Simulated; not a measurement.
Single-point calculation of Be

- system: Be (slab, 2 atoms in the cell)
- method: DFT, RPBE, plane waves, PAW, no spin polarisation

The structure derives from a Materials Project entry. Figures and captions count atoms from 1; the log counts them from 0 in places.

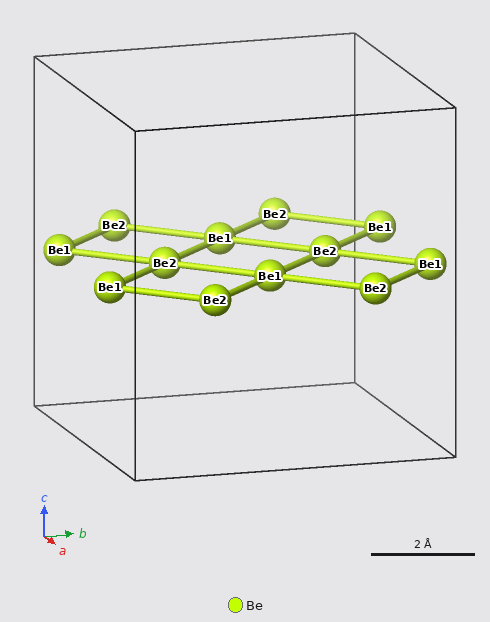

The structure (ball-and-stick view of the 2 × 2 repeat of the cell, with the vacuum cut short, seen slightly off an axis; atoms are numbered from 1 in the order of the input).

## Input file
```yaml
crystal:
  lattice:
    - [3.2727352107, 0.0, 0.0]
    - [0.0, 3.2727352107, 0.0]
    - [0.0, 0.0, 15.0]
  atoms:
    - { symbol: Be, position: [0.5, 0.0, 0.5] }
    - { symbol: Be, position: [0.0, 0.5, 0.5] }
basis:
  ecutwfc: 420
kpoints:
  mp_grid: { grid: [11, 11, 1] }
hamiltonian:
  xc: rpbe
scf:
  occupations: { method: gaussian, width: 0.1 }
  max_iter: 97
  lower_state_search: light
output:
  forces: true
  eigenvalues: true
  stress: true
efield:
  axis: 3
  dipole_correction: true
  ramp_width: 0.04
```

Launch command:
```bash
dft run input.yaml --threads 2 --pin off --max-ram 5632MiB --backend cpu --events-out ev --progress --plain --runs-dir out
```

## The program's output
```
Engine: dft, aarch64-unknown-linux-gnu
Pseudopotentials: kind: paw
Pseudopotential: Be, paw, valence charge 2, recommended cutoff 420 eV (normal), Be.paw
Functional definition: RPBE
  parameter kappa = 0.804
  parameter beta = 0.06672455060314922
  exchange = rpbe_x(kappa = kappa, mu = beta*pi^2/3)
  correlation = pbe_c(beta = beta)
Crystal: 2 atoms, lattice volume = 160.662 Å³
Basis set: ecut = 420 eV, 3187 PW (Γ), exchange–correlation on 48×48×216 points (8 copies of the dense FFT grid, shifted against one another)
Bands: 6, of which v1, the nominal top of the filled ones, is band 2 counted from 1 (1 counted from 0)
Symmetry: 16 space group operations
k-points: 21 of 121
Non-local potential: Be, projectors of the file, l = 0: 2, l = 1: 2, l = 2: 1
PAW form: soft (Blöchl's): semilocal exchange-correlation on the pseudo side does not see the compensation charge
PAW frozen core: Be, regenerated for the run's functional, and the local potential with it (the file was generated under x = pbe(κ = 0.804, μ = 0.2195149727645171), c = pbe(β = 0.06672455060314922))
PAW one-centre angular grid: Be, 110 points (default); XC on 64 Gauss nodes
Initial density: superposition of atomic densities (neutral atoms: chi_scale 0, normalization atom), corrected by the library's trained network
Initial wavefunctions: pseudopotential atomic-orbital guess
Functional: x = rpbe, c = pbe(β = 0.06672455060314922)
SCF iter   1: F=—  HF=-184.569248 eV  |F-HF|=—  |Δ(HF+E_count)|=         —  Δρ=1.10e-3  dr2=1.59e-2  ethr=1.77e-3  p=0.000 e·Å  D=6.94e-15 V/Å  ΔV_dip=-0.00 eV  dr2_dipole=4.04e-17  V_vac-E_F(+/−)=5.00/5.01 eV  ⟨swp⟩=8.1  Hψ=1463  notcnv=0
efield: sawtooth ramp at fractional position 0.9800 (placed from the atoms, in the widest stretch of the axis that holds none; the zero of the levels goes with the place), width 0.0400; the density the first Hamiltonian is built on has a dipole p = 0.000 e·Å; the dipole correction subtracts the counter field D = 6.94e-15 V/Å, which shifts the + side's vacuum level by -0.00 eV against the − side's; the planar-averaged density in the ramp window peaks in size at 6.6e-5 e/Å³
preconditioner: auto → LDOS  [insulator: Δε(μ)=0.112 eV  Ē_g=6.220 eV  σ=0.100 eV  W_gap=0.57  n_scr=6 (ndim 8)  ℏωp=5.9 eV  f_vac=0.592  D(μ)=0.59/eV (n_scr^D=2)  ε∞_Penn≈1.9  β→1.0]
SCF iter   2: F=—  HF=-184.564662 eV  |F-HF|=—  |Δ(HF+E_count)|=   4.59e-3  Δρ=4.15e-4  dr2=6.83e-4  ethr=3.98e-4  p=0.000 e·Å  D=9.60e-7 V/Å  ΔV_dip=-0.00 eV  dr2_dipole=4.82e-12  V_vac-E_F(+/−)=4.37/4.37 eV  ⟨swp⟩=2.4  Hψ=363  notcnv=0
SCF iter   3: F=—  HF=-184.564833 eV  |F-HF|=—  |Δ(HF+E_count)|=   1.71e-4  Δρ=7.83e-5  dr2=2.32e-5  ethr=1.71e-5  p=0.000 e·Å  D=4.21e-7 V/Å  ΔV_dip=-0.00 eV  dr2_dipole=1.42e-14  V_vac-E_F(+/−)=4.30/4.30 eV  ⟨swp⟩=2.2  Hψ=214  notcnv=0
SCF iter   4: F=—  HF=-184.564604 eV  |F-HF|=—  |Δ(HF+E_count)|=   2.29e-4  Δρ=1.21e-5  dr2=6.68e-7  ethr=5.79e-7  p=0.000 e·Å  D=2.41e-7 V/Å  ΔV_dip=-0.00 eV  dr2_dipole=4.38e-13  V_vac-E_F(+/−)=4.28/4.28 eV  ⟨swp⟩=2.1  Hψ=190  notcnv=0
iter 5 did not close the SCF: its close was put off for the readings that it lacked (scf_convergence_deferred on its scf_iter line)
SCF iter   5: F=-184.564605 eV  HF=-184.564605 eV  |F-HF|=2.27e-8  |Δ(HF+E_count)|=   7.23e-7  Δρ=2.31e-6  dr2=7.51e-9  ethr=1.67e-8  p=0.000 e·Å  D=1.13e-8 V/Å  ΔV_dip=-0.00 eV  dr2_dipole=7.86e-14  V_vac-E_F(+/−)=4.28/4.28 eV  ⟨swp⟩=2.0  Hψ=170  notcnv=0
SCF iter   6: F=-184.564605 eV  HF=-184.564605 eV  |F-HF|=6.59e-10  |Δ(HF+E_count)|=   2.68e-8  Δρ=2.72e-7  dr2=3.67e-10  ethr=1.88e-10  p=0.000 e·Å  D=4.94e-8 V/Å  ΔV_dip=-0.00 eV  dr2_dipole=1.00e-13  V_vac-E_F(+/−)=4.28/4.28 eV  ⟨swp⟩=3.8  Hψ=695  notcnv=0
SCF 1 converged in 6 iterations: F = -184.564605 eV  dr2 = 3.67e-10
  greatest PAW one-centre occupation: 0.334 electrons in one spin orbital (limit 2), on the Be atom at site 1 (counted from 0), in its partial waves of l = 0
SCF converged after 6 iterations
Free energy (F): -184.564605 eV
Harris-Foulkes:  -184.564605 eV  (|F-HF|=6.59e-10)
Internal energy: -184.561661 eV  (E = F + TS)
E sigma→0 (E₀):  -184.563133 eV
Entropy (-TS):   -0.002944 eV (-1.472 meV/atom)
Fermi energy:    -2.877327 eV
Dipole field:    D = -0.000000 V/Å  (p = -0.000000 e·Å, saw-weighted, corrected)
Work function:   Φ+ = 4.2793 eV   Φ− = 4.2793 eV
Levels:          The Fermi level and band energies are counted from a zero that moves with the ramp; work functions are not
--- Per-component energies (eV) ---
  E_band       = -22.658601
  E_kinetic    = 29.495603
  E_local      = -255.825552  (includes V_loc(G=0)·N_el)
  E_nonlocal   = 8.896625
  E_hartree    = 115.492375
  E_xc         = -33.841342
  E_vxc        = -33.775889  (∫ρ·V_xc dr)
  E_paw        = -120.633741  (= ΣΔE_a)
  E_vpaw       = -2.433841  (= ΣTr[D̂ρ^β])
  E_aug_tail   = -0.000001  (compensation charges beyond the density's cutoff)
  E_efield     = 0.000000  (sawtooth field / dipole correction)
  E_vefield    = 0.000000  (∫n·V_field dr)
  E_ewald      = 71.867305
  E_core_change = -0.012932  (= ΣΔE_core)
  E_smearing   = -0.002944  (= −TS)
  E_closure    = -0.000000  (closes the sum)
  Σ components = -184.564605   (vs F -184.564605, Δ=0.00e0)
--- Forces (eV/Å), atoms counted from 1 ---
  atom   1  Be    -0.00000000     0.00000000     0.00000038
  atom   2  Be    -0.00000000     0.00000000     0.00000038
  max |Σ_I F_I| component: 7.54e-7 eV/Å
--- Stress (GPa, compression-positive) ---
       -4.068273       0.000000       0.000000
        0.000000      -4.068273       0.000000
        0.000000       0.000000       0.000271
  P = ⅓ Tr σ = -2.7121 GPa (-27.121 kbar)
--- Band table (eV; the first three rows and the last of 21) ---
  k-point 0: bands = ["-8.8668", "-3.8175", "-0.1973", "-0.1973", "0.5735", "1.3751"]
  k-point 1: bands = ["-8.7776", "-3.7062", "-0.7574", "-0.0867", "0.6860", "1.4901"]
  k-point 2: bands = ["-8.5101", "-3.3728", "-1.9601", "0.2447", "1.0234", "1.8347"]
  k-point 20: bands = ["-4.9110", "-4.5896", "-1.7889", "-1.4626", "1.1825", "1.5891"]
```

## Key numbers

| quantity | value |
| --- | --- |
| outcome | converged |
| electrons treated | 4 |
| free energy | −184.5646 eV |
| Fermi energy | −2.877 eV |
| gap on the k-point mesh | 0.11 eV |
| largest force (length of the vector) | under 0.001 eV/Å |
| hardware | 2 threads of Arm Neoverse V1, 24 GiB of memory available, shared host |
| wall time | 1.5 s (CPU time 2.9 s) |
| peak memory | 0.34 GiB |

## Remarks

Settings chosen away from the usual ones: hamiltonian.xc set to rpbe (from pbe); scf.lower_state_search set to light.
